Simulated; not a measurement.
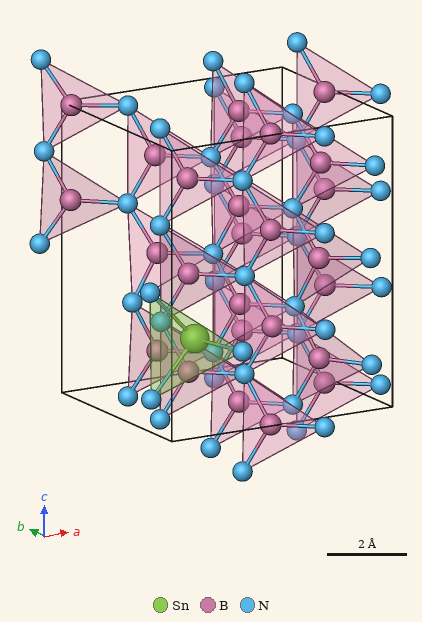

The structure (polyhedral view of the cell of the calculation, seen slightly off an axis; polyhedra are completed across the faces of the cell).

## SnB₂₃N₂₄: single-point calculation (part 1 of 2)

The run: single-point calculation of SnB₂₃N₂₄ (defect cell, 48 atoms in the cell). Method and program: DFT PBE, scalar-relativistic, plane waves, PAW, spin-polarised.

The structure derives from a Materials Project entry.

## The input
```yaml
crystal:
  lattice:
    - [-3.754752, 2.176231, 6.04508]
    - [3.754752, -2.176231, 6.04508]
    - [3.78399, 6.528693, 0.0]
  atoms:
    - { symbol: Sn, position: [0.1154682209, 1.0230472138, 0.336895871] }
    - { symbol: B, position: [0.4799283358, 1.0489756128, 0.3310975721] }
    - { symbol: B, position: [-0.0323956375, 0.5461581529, 0.3310316167] }
    - { symbol: B, position: [0.0142034896, 0.9460106369, 0.6693307464] }
    - { symbol: B, position: [0.2267689713, 0.30091699, 0.4997202094] }
    - { symbol: B, position: [0.5392478743, 0.4602686889, 0.3317353299] }
    - { symbol: B, position: [0.4685585025, 1.0401723391, 0.6657130321] }
    - { symbol: B, position: [0.770791243, 0.207104386, 0.5043814815] }
    - { symbol: B, position: [-0.0406498683, 0.5348299712, 0.6641072814] }
    - { symbol: B, position: [0.2775235274, 0.6870642014, 0.4999190287] }
    - { symbol: B, position: [0.0193601421, 0.9502215051, 0.9943206834] }
    - { symbol: B, position: [0.2157471507, 0.2893240895, 0.8310646149] }
    - { symbol: B, position: [0.5363492651, 0.4643108713, 0.6682859829] }
    - { symbol: B, position: [0.7125673488, 0.7865510083, 0.4978985699] }
    - { symbol: B, position: [0.467619078, 1.0396373085, 0.9967105122] }
    - { symbol: B, position: [0.778549565, 0.2063076668, 0.8317538485] }
    - { symbol: B, position: [-0.0400816092, 0.5355324962, 0.9978551044] }
    - { symbol: B, position: [0.2800253876, 0.7115523137, 0.8315121811] }
    - { symbol: B, position: [0.2266244265, 0.3011964858, 0.1622757636] }
    - { symbol: B, position: [0.536255806, 0.464486525, 0.9949723823] }
    - { symbol: B, position: [0.7067947717, 0.7810403746, 0.8310917743] }
    - { symbol: B, position: [0.7741065878, 0.2105038847, 0.1591877168] }
    - { symbol: B, position: [0.278758056, 0.6886951339, 0.163296304] }
    - { symbol: B, position: [0.7122078287, 0.786279349, 0.1641831987] }
    - { symbol: "N", position: [0.1331134872, 0.3735512574, -0.0023472205] }
    - { symbol: "N", position: [0.6962650908, 0.296889701, -0.0057360317] }
    - { symbol: "N", position: [0.1943407287, 0.7871593793, -0.000497232] }
    - { symbol: "N", position: [0.1409044446, 0.3810700507, 0.3310190894] }
    - { symbol: "N", position: [0.4565918789, 0.5391854471, 0.1628059391] }
    - { symbol: "N", position: [0.6258181971, 0.8666946994, -0.002382414] }
    - { symbol: "N", position: [0.7032665658, 0.293983935, 0.3318511006] }
    - { symbol: "N", position: [0.8769028005, 0.6179888682, 0.1639544797] }
    - { symbol: "N", position: [0.1896391184, 0.7376832474, 0.3313916727] }
    - { symbol: "N", position: [0.3953188028, 0.1338964111, 0.1632878663] }
    - { symbol: "N", position: [0.1324502648, 0.3725700213, 0.6642852522] }
    - { symbol: "N", position: [0.4558948532, 0.5385123763, 0.5005817269] }
    - { symbol: "N", position: [0.6312110585, 0.8719418152, 0.3309703864] }
    - { symbol: "N", position: [0.9270000161, 0.0417530754, 0.1465000947] }
    - { symbol: "N", position: [0.696422992, 0.2966894674, 0.6690730797] }
    - { symbol: "N", position: [0.8764260307, 0.617371343, 0.4980494846] }
    - { symbol: "N", position: [0.1917279367, 0.7850369669, 0.6636947815] }
    - { symbol: "N", position: [0.3978795338, 0.1354618528, 0.4993451221] }
    - { symbol: "N", position: [0.4509801862, 0.5503178295, 0.8315394288] }
    - { symbol: "N", position: [0.6253949046, 0.8661918382, 0.6646232874] }
    - { symbol: "N", position: [0.9169623964, 0.0323431777, 0.5164442018] }
    - { symbol: "N", position: [0.8733601879, 0.6137466921, 0.8310075424] }
    - { symbol: "N", position: [0.3810406158, 0.1216389073, 0.8311629689] }
    - { symbol: "N", position: [0.9362400002, 0.0314018969, 0.8318196777] }
magnetization:
  spin_polarized: true
basis:
  ecutwfc: 420
  fft_grid_basis: typed
kpoints:
  mp_grid: { grid: [2, 2, 2] }
hamiltonian:
  xc: pbe
  pseudopotentials: { kind: paw }
scf:
  occupations: { method: gaussian, width: 0.05 }
  n_extra_bands: 18
output:
  forces: true
  stress: false
  eigenvalues: true
  bader: false
  write_density: false
  volumetric_format: npy
  populations: true
  band_densities:
    - { e_range: [-0.25, 0.25] }
    - { e_range: [-1.2, 0.0] }
    - { e_range: [0.0, 1.2] }
  dos:
    e_range: [-30, 8]
    de: 0.02
    method: { smearing: { sigma: 0.03, scheme: gaussian } }
    projected: { site_lists: { B: [B], "N": ["N"], Sn: [Sn] } }
checkpoint:
  read: start.run
  write: ck
  compress: false
  write_wavefunctions: false
  write_every: 100000
```

Run as:
```bash
dft run input.yaml --threads 4 --pin off --max-ram 10240MiB --backend cpu --events-out ev --progress --plain --runs-dir out
```

## Output
```
Warning: checkpoint.read: spin seed differs: saved 2a8da48df4c6…, current 083a080d8c0e…; the loaded state replaces the seed-built initial guess (but the starting_ns of a DFT+U solve that opens without the state's occupation matrices), so the run may converge into the producing seed's basin, or, where the symmetry group that follows from this deck's starting moments and starting_ns does not hold the saved magnetisation, lose that magnetisation at its first build. Where atoms have moved since the state was saved, this difference can also decide whether moments are moved with them. A self-consistent run of this deck without the state starts from its starting moments and, under a DFT+U term, its starting_ns
scf.n_extra_bands = 18 over 102 filled bands (N_el = 203.0): the run solves 120 bands
Engine: dft, aarch64-unknown-linux-gnu
Pseudopotentials: kind: paw
Pseudopotential: Sn, paw, valence charge 14, recommended cutoff 420 eV (normal), Sn.paw
Pseudopotential: B, paw, valence charge 3, recommended cutoff 420 eV (normal), B.paw
Pseudopotential: N, paw, valence charge 5, recommended cutoff 420 eV (normal), N.paw
Functional definition: PBE
  parameter kappa = 0.804
  parameter beta = 0.06672455060314922
  exchange = pbe_x(kappa = kappa, mu = beta*pi^2/3)
  correlation = pbe_c(beta = beta)
Crystal: 48 atoms, lattice volume = 395.934 Å³
Basis set: ecut = 420 eV, 7771 PW (Γ), exchange–correlation on 100×100×108 points (8 copies of the dense FFT grid, shifted against one another)
Bands: 120, of which v1, the nominal top of the filled ones, is band 102 counted from 1 (101 counted from 0)
Symmetry: 1 space group operations
Space group: P1 (ITA 1), of the structure as read, at distance tolerance 7.3e-5 Å
k-points: 8
Non-local potential: Sn, projectors of the file, l = 0: 2, l = 1: 2, l = 2: 2, l = 3: 2
Non-local potential: B, projectors of the file, l = 0: 2, l = 1: 2, l = 2: 1
Non-local potential: N, projectors of the file, l = 0: 2, l = 1: 2, l = 2: 1
PAW form: soft (Blöchl's): semilocal exchange-correlation on the pseudo side does not see the compensation charge
PAW one-centre angular grid: Sn, 590 points (default); XC on 64 Gauss nodes
PAW one-centre angular grid: B, 110 points (default); XC on 64 Gauss nodes
PAW one-centre angular grid: N, 110 points (default); XC on 64 Gauss nodes
Initial density: read from a saved state, or passed on in memory by an earlier SCF of this step, an earlier step, the calling program or the single point that the run made first
Stability of the state it starts from, as read at its close in the collinear treatment: not read negative (Ritz values of 1 − χ₀K, real part plus size of imaginary part, from 0.75 to 0.78, by its mixing steps under no symmetry); its run was given moments
Initial wavefunctions: pseudopotential atomic-orbital guess
Functional: x = pbe(κ = 0.804, μ = 0.2195149727645171), c = pbe(β = 0.06672455060314922)
iter 1 solved again at ethr=1.56e-7 eV; its pass at ethr=3.10e-3 eV (dr2=3.18e-4 eV) is discarded
SCF iter   1: F=—  HF=-18876.370049 eV  |F-HF|=—  |Δ(HF+E_count)|=         —  Δρ=5.69e-7 (↑5.34e-7 ↓5.69e-7)  dr2=3.99e-9  dr2_m=9.69e-11  M=-0.000 μB ∫|m|=0.000 μB  β_m=0.30  ethr=1.56e-7  ⟨swp⟩=4.0  Hψ=14436  notcnv=0
eigensolver tolerance schedule: the retry pair's looser diagonalisation over-reported the residual by 79609.11 of it (diagonalisation noise at an unbounded share of the residual, at the tolerance the schedule requests for it); recorded, not acted on — ethr = c·dr2/N_el stays at c = 1.0e-1
preconditioner: auto → Resta (q_TF=auto, 2.441 Å⁻¹)  ε∞=4.9  [insulator: Δε(μ)=0.156 eV  Ē_g=13.521 eV  σ=0.050 eV  W_gap=0.97  n_scr=102 (ndim 8)  ℏωp=26.6 eV  f_vac=0.000  D(μ)=0.53/eV (n_scr^D=0)  ε∞_Penn≈4.9]
spin=Collinear: Resta preconditioning applied to the charge; magnetization (m = ρ↑ − ρ↓) channel mixes plain (no charge-response kernel on spin).
SCF iter   2: F=—  HF=-18876.370574 eV  |F-HF|=—  |Δ(HF+E_count)|=   5.25e-4  Δρ=3.10e-7 (↑3.10e-7 ↓2.05e-7)  dr2=8.07e-10  dr2_m=6.09e-11  M=-0.000 μB ∫|m|=0.000 μB  β_m=0.27  ethr=1.96e-12  ⟨swp⟩=9.8  Hψ=8623  notcnv=0
SCF iter   3: F=-18876.370574 eV  HF=-18876.370574 eV  |F-HF|=7.28e-11  |Δ(HF+E_count)|=  3.27e-11  Δρ=2.22e-7 (↑2.22e-7 ↓1.58e-7)  dr2=4.08e-10  dr2_m=4.51e-11  M=-0.000 μB ∫|m|=0.000 μB  ethr=1.00e-12  ⟨swp⟩=1.0  Hψ=3916  notcnv=0
SCF 1 converged in 3 iterations: F = -18876.370574 eV  dr2 = 4.08e-10
  greatest PAW one-centre occupation: 0.993 electrons in one spin orbital (limit 2), on the Sn atom at site 0 (counted from 0), in its partial waves of l = 2
SCF converged after 3 iterations
Magnetization: -0.0000 μB (101.5000 up, 101.5000 down)
Absolute magnetization: 0.0000 μB (∫|ρ↑−ρ↓|, with the PAW one-centre terms)
Spin contamination: 0.0000 ħ² per cell (⟨S²⟩ above its minimum at these occupations)
Per-site moments (μB) at R_I (Å): [(-1.0013608581484198e-8, 0.8173037369811944), (-1.8765946206349247e-8, 0.5912433646302222), (-5.2311173957674935e-8, 0.597719247314617), (-7.882870020812574e-8, 0.578976387039543), (-3.2538266125076977e-8, 0.5948709069715499), (-1.7323602830395748e-7, 0.5913299956748423), (-8.17806344357755e-9, 0.5937727561264068), (-6.195059712682199e-8, 0.5801496599808748), (-1.7923383929034502e-8, 0.5957534014508415), (-7.660918403500237e-8, 0.587619970381255), (-7.068896467577495e-8, 0.5768556195463469), (-7.276013433011191e-9, 0.5961218950958923), (-1.192608287529455e-7, 0.5869404810630432), (-2.5076146870620448e-8, 0.5963466660476482), (-2.480859641479957e-9, 0.5939492000240968), (-1.8502615185511422e-7, 0.593363198059686), (-1.5666995358699536e-8, 0.5958723374708732), (-1.5636028914354778e-7, 0.5951726474424505), (-2.8994129459919282e-8, 0.5945856795287614), (-1.1835279996988739e-7, 0.5867834240831041), (-4.5622783592107736e-9, 0.5976709657061543), (-5.253226942410231e-8, 0.5785070916716811), (-8.002487622855435e-8, 0.5872953915026677), (-2.183351137623261e-8, 0.5961720110153086), (2.7876410205745288e-8, 0.5945856795287614), (3.809341705109007e-7, 0.5867834240831041), (5.287155702434524e-7, 0.5978610021577206), (1.2742559809472024e-7, 0.6033086044146503), (3.8965760685707374e-7, 0.5902470187881735), (1.1743369722989561e-8, 0.5939492000240968), (5.10110187758503e-7, 0.5913299956748423), (7.708165668599676e-8, 0.5958723374708732), (-6.065209220577879e-7, 0.5872953915026677), (-6.04705924943747e-9, 0.6006312902102338), (3.8242312990865646e-8, 0.5948709069715499), (3.882130781486491e-7, 0.5899599213017342), (6.235868275931152e-8, 0.5912433646302222), (-6.352843565499584e-7, 0.5768556195463469), (3.892452091197633e-7, 0.5869404810630432), (8.12500791603063e-8, 0.5957534014508415), (5.302490445958182e-7, 0.5984269964291132), (-3.503138687756715e-9, 0.6001836812294161), (2.2666877854889876e-7, 0.5935959967879232), (2.001692011163141e-8, 0.5937727561264068), (-6.164997383095455e-7, 0.578976387039543), (1.6963582067069202e-8, 0.5976353818612651), (-5.426468834859817e-9, 0.5961218950958923), (5.404051039371146e-7, 0.584533279607564)]
Free energy (F): -18876.370574 eV
Harris-Foulkes:  -18876.370574 eV  (|F-HF|=7.28e-11)
Internal energy: -18876.369915 eV  (E = F + TS)
E sigma→0 (E₀):  -18876.370245 eV
Entropy (-TS):   -0.000659 eV (-0.014 meV/atom)
Fermi energy:    8.617350 eV
--- Per-component energies (eV) ---
  E_band       = -239.892406
  E_kinetic    = 4563.292097
  E_local      = -8044.543782  (includes V_loc(G=0)·N_el)
  E_nonlocal   = 1348.579143
  E_hartree    = 2807.284283
  E_xc         = -2571.437450
  E_vxc        = -2815.148793  (∫ρ·V_xc dr)
  E_paw        = -9025.350637  (= ΣΔE_a)
  E_vpaw       = -906.642264  (= ΣTr[D̂ρ^β])
  E_aug_tail   = 0.002400  (compensation charges beyond the density's cutoff)
  E_ewald      = -7954.195969
  E_smearing   = -0.000659  (= −TS)
  E_closure    = -0.000000  (closes the sum)
  Σ components = -18876.370574   (vs F -18876.370574, Δ=0.00e0)
```

Timing: a run of the calculation behind this (48 atoms in its input, 3 SCF iterations) took 35 s (wall time) on 4 threads of Arm Neoverse N1, with a peak memory of 1.7 GiB. The host was shared, so the time is rough. The program was a development build.
